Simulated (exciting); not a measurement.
Consider LuCuS2, space group P3m1.

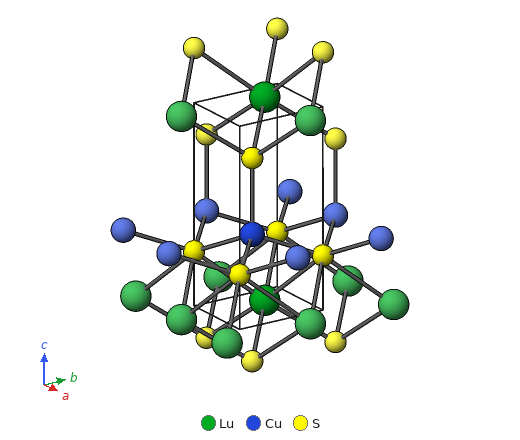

The structure (lutetium green, copper blue, sulfur yellow). Some periodic images of atoms are drawn too.

```xyz
4
Lattice="3.8300 0.0000 0.0000 -1.9150 3.3168 0.0000 0.0000 0.0000 6.0658" Properties=species:S:1:pos:R:3 pbc="T T T"
Lu    0.0000    2.2112    0.0174
Cu    1.9150    1.1056    2.4122
S     0.0000    0.0000    1.6319
S     1.9150    1.1056    4.6915
```

Absorber: atom 4, with 1 Cu at 2.28 Å and 3 Lu at 2.61 Å (distorted tetrahedral, site symmetry 3m). Method: exciting, all-electron LAPW+lo, LDA, exchange and screened direct term (singlet BSE), 5×5×2 shifted k points, 33 conduction bands, |G+q| up to 3 bohr⁻¹, full RPA screening with nempty = 59, Lorentzian half width 0.45 eV.

**Question.** Predict the S K near-edge structure at this level.

Bound core exciton? Undecided on this mesh: the first bright state (over 5 % of the brightest) lies at -0.33 eV from the Kohn–Sham onset. Maxima (height): 2.5 eV (1.00), 5.4 eV (0.82) and 13.8 eV (0.36).

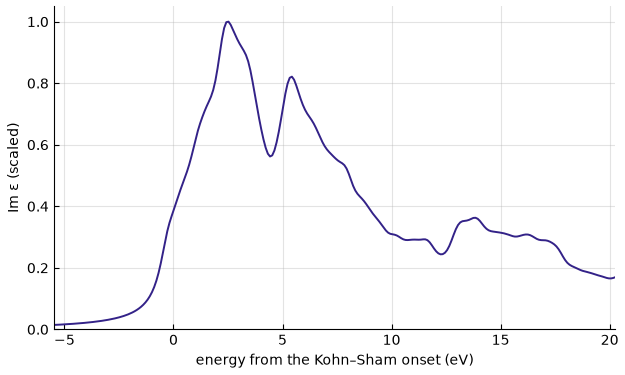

Energy from the Kohn–Sham onset, core level to the lowest empty state found on the meshes used; Im ε in relative units.

Binding energies aren't converged on 50 k points, and fine structure above the first lines is partly noise of the mesh. Exchange and the short-range direct term aren't converged in the kernel cutoff. The zero comes from the unshifted 5×5×2 ground-state mesh; it is exact only where the band minimum lies on that mesh. The structure is a Materials Project entry, computed there, and may be a hypothetical form.

Wall times in the study that this comes from, which may hold more runs than are used here (exciting, LDA, LAPW, LuCuS2, 4 atoms, k-mesh 5×5×2), all on 2 MPI ranks of Arm Neoverse V1, shared host:

| run | empty bands | runs | wall time |
| --- | --- | --- | --- |
| SCF | – | 2 | 66 to 74 s each |
| core-level BSE | 33 | 1 | 34 min |

Each time is that of one step. Some steps read the files of earlier runs, which need not all be listed here.

[Banner, clock and machine lines of the logs are left out without a mark of their own.]

[Logs are printed without paths, hosts, clocks, repeated set-up lines and the standing remarks that a program may print on its own settings, such as how far it seeks lower states.]

[Hosts, paths, dates, database ids (printed as entryN), source tags and the programs' standing remarks are cut or masked in the printed files.]
